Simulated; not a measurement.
# Optical spectrum of H2PtO2 (model structure), level by level, part 2 of 2

Aim: to see which settings the spectrum of H2PtO2 (model structure) depends on, and what each costs. The structure is a model built here, which may or may not match a known phase.

DFT, PBE, plane-wave PAW, default files, scalar-relativistic, independent-particle optical response without local fields.

So far. Step 5 (Open boundary along the normal): The static polarisability stays at 1.47 Å, the least direct gap stays at 2.58 eV, the onset stays at 2.75 eV and the strongest peak stays at 5.70 eV, at 1.7 times the base run's time. Step 7 (Spin-orbit coupling): The static polarisability goes from 1.47 to 1.49 Å, the least direct gap goes from 2.58 to 2.53 eV, the onset goes from 2.75 to 2.60 eV and the strongest peak goes from 5.70 to 5.81 eV, at 5.9 times the base run's time.

### Step 8. Functional PBEsol

The cell stays as it is, so only the potential changes with the functional.

This step: DFT, PBEsol, plane-wave PAW, default files, scalar-relativistic, independent-particle optical response without local fields.

Input file input.yaml:

```yaml
crystal:
  lattice:
    - [4.1072855214, 0.5568599847, 0.0]
    - [2.5350680492, 3.2792251193, 0.0]
    - [0.0, 0.0, 17.23]
  atoms:
    - { symbol: Pt, position: [0.3281230034, 0.3403363966, 0.5] }
    - { symbol: O, position: [-0.260566468, -0.2483530762, 0.5646035385] }
    - { symbol: O, position: [0.9168124762, 0.929025868, 0.4353964615] }
    - { symbol: H, position: [0.6102707549, -0.3775158334, 0.5622384243] }
    - { symbol: H, position: [1.0459752334, 1.0581886451, 0.4377615757] }
kpoints:
  mp_grid: { grid: [9, 9, 1] }
scf:
  occupations: { method: fixed }
hamiltonian:
  xc: pbesol
  pseudopotentials: { kind: paw }
output:
  optics:
    e_range: [0, 12]
    de: 0.05
    sigma: 0.05
    nscf_kmesh: { grid: [12, 12, 1] }
    bands: { spectra_wanted_up_to: 12 }
```

The run is started by

```sh
$ dft run input.yaml --threads 4 --pin off --max-ram 8192MiB --backend cpu --events-out ev --progress --plain --runs-dir out
```

Numbers of over 12 decimals in the logs are rounded to 6 here.

The log of the run:

```text
[...]
Crystal: 5 atoms, lattice volume = 207.743 Å³
Basis set: ecut = 420 eV, 4049 PW (Γ)
Bands: 21, of which v1, the nominal top of the filled ones, is band 16 counted from 1 (15 counted from 0)
[...]
k-points: 25 of 81
[...]
SCF 1 converged in 10 iterations: F = -13534.848110 eV  dr2 = 4.22e-13
[...]
SCF converged after 10 iterations
Free energy (F): -13534.848110 eV
[...]
Fermi energy:    -2.841550 eV
[...]
(head of the table of spectra)
# eps_inf(xx yy zz) = 2.094856 2.103905 1.810926
# eps_inf_bands = all
# eps_inf_summed_bands(xx yy zz) = 2.000271 2.003256 1.702147
# eps_inf_completed(xx yy zz) = 2.094856 2.103905 1.810926
# k_sum = mesh_cells
# eps2_relative_error = 0.0027
# eps_inf_relative_error = 0.0048
# f_sum_n_eff(xx yy zz) = 13.161531 12.898123 11.149194 of n_electrons = 32.000000
# f_sum_n_eff_momentum_only(xx yy zz) = 11.031795 10.657599 9.231251
# n_bands = 41
# n_bands_set_by = photon_energy
# valid_up_to_ev = 16.383880
# evaluated_top_ev = 117.200000
# all_electron_strengths = true
# band_completion = completed
# lanczos_steps = 11
# wanted_up_to_ev = 12.000000
# change_inside_cells = 0.0020 (estimated)
```

It took 17 s on 4 threads of Intel Xeon Platinum 8375C at 2.90GHz (Ice Lake), shared host; peak memory 1.1 GiB; 63 s of CPU time.

Numbers from this step:

| Property | Result |
| --- | --- |
| static polarisability along x | 1.501 Å |
| onset (0.5 % absorbance, or the direct gap if higher) | 2.707 eV |
| strongest absorbance peak | 5.660 eV |
| peak absorbance | 13.51 % |
| least direct gap on the mesh | 2.533 eV |
| bands summed | 41 |
| spectra valid up to | 16.38 eV |
| electrons in the f-sum | 13.16 |

The absorbance of the free sheet, E ∥ x has structure finer than the step of the table below, so its rows give means over 1 eV, whole bins alone (the curve runs from 0 to 12 eV). Peaks (eV: height): base run 5.1: 9.48, 5.7: 13.4, 6.7: 9.99, 9.6: 7.89, 11.1: 6.36; functional PBEsol 5.0: 9.43, 5.7: 13.5, 6.7: 10.5, 8.8: 5.01, 9.6: 8.19, 11.1: 6.59.

The runs together, line E ∥ x. Absorbance of the free sheet, E ∥ x against photon energy; means over each step:

```tsv
photon energy (eV)	base run (%)	functional PBEsol (%)
2	8.2e-5	9.1e-4
3	0.638	0.661
4	1.58	1.64
5	6.17	6.61
6	10.5	10.4
7	5.77	5.76
8	3.08	2.99
9	3.47	3.65
10	5.62	5.76
11	5.13	5.17
```

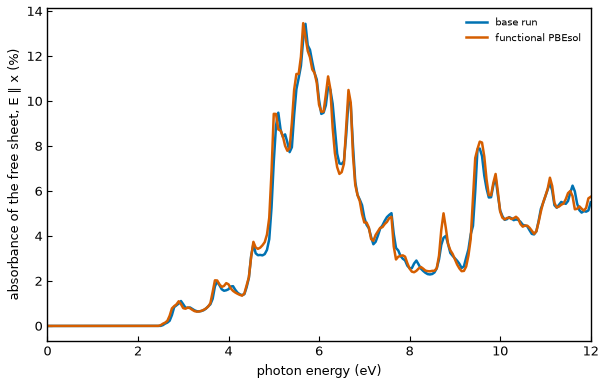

Absorbance of the free sheet, E ∥ x, plotted against photon energy.

The static polarisability goes from 1.47 to 1.50 Å, the least direct gap goes from 2.58 to 2.53 eV, the onset goes from 2.75 to 2.71 eV and the strongest peak goes from 5.70 to 5.66 eV, at about the same cost.

### Step 9. Runs side by side

Missteps, static runs and runs along another axis are left out of this table.

Times are for 4 threads of Intel Xeon Platinum 8375C at 2.90GHz (Ice Lake), shared host. The series side by side:

```tsv
no.	run	static polarisability along x (Å)	onset (0.5 % absorbance, or the direct gap if higher) (eV)	strongest absorbance peak (eV)	least direct gap on the mesh (eV)	time	memory (GiB)
1	spectrum	1.474	2.752	5.696	2.579	18 s	1.1
2	line width, 0.2 eV	1.475	2.746	5.739	2.579	16 s	1.1
3	open boundary along the normal	1.474	2.752	5.696	2.579	31 s	1.4
4	spin-orbit coupling	1.492	2.600	5.808	2.526	1.8 min	2.2
5	functional PBEsol	1.501	2.707	5.660	2.533	17 s	1.1
```

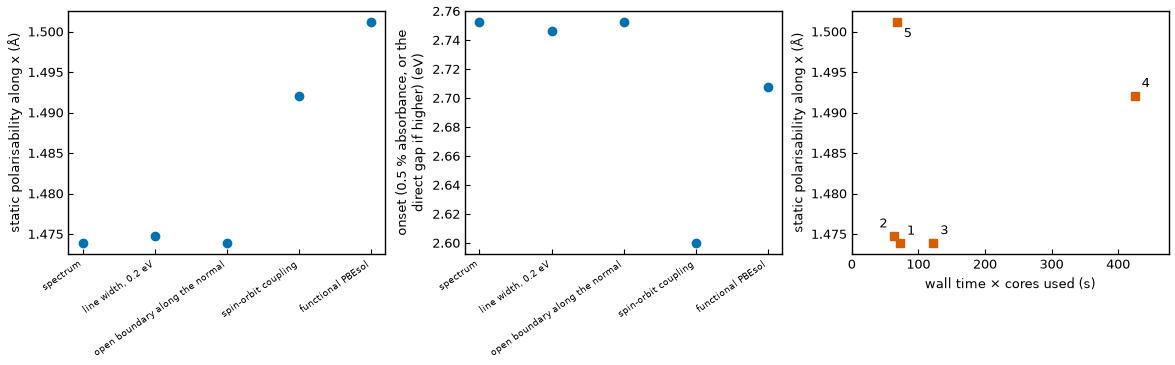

The series as plots; the last panel sets the first result against cost, with the runs numbered as in the table.

### Step 10. Outcome

* static polarisability along x: 1.47 Å
* onset (0.5 % absorbance, or the direct gap if higher): 2.75 eV
* strongest absorbance peak: 5.70 eV
* peak absorbance: 13.4 %

In words: The static polarisability, missteps apart, moves most in “functional PBEsol” (+2 %) and “spin-orbit coupling” (+1 %). It changes by under 1 % in “line width, 0.2 eV” and “open boundary along the normal”. In the base run the highest peak of the absorbance is 13.4 % of normally incident light, at 5.70 eV (E ∥ x, up to 12 eV). Across the runs of step 9 the static polarisability along x runs from 1.474 Å (spectrum) to 1.501 Å (functional PBEsol), while the wall time spans a factor of 6.7. Excitons and phonon-assisted transitions are missing, and so are local fields; PBE gaps are as a rule too small, which pulls the onset down and the polarisability up. In the base run ε includes the program's bounded estimate of what the bands above those summed add. Spin-orbit coupling is left out of the base run although heavy atoms are present. In the base run the cell is 17.2 Å high, and the in-plane polarisability is (ε − 1) times that height over 4π; a run in another cell uses its own height.

[Logs are printed without paths, hosts, clocks, repeated set-up lines and the standing remarks that a program may print on its own settings, such as how far it seeks lower states.]

[Hosts, paths, dates, database ids (printed as entryN), source tags and the programs' standing remarks are cut or masked in the printed files.]
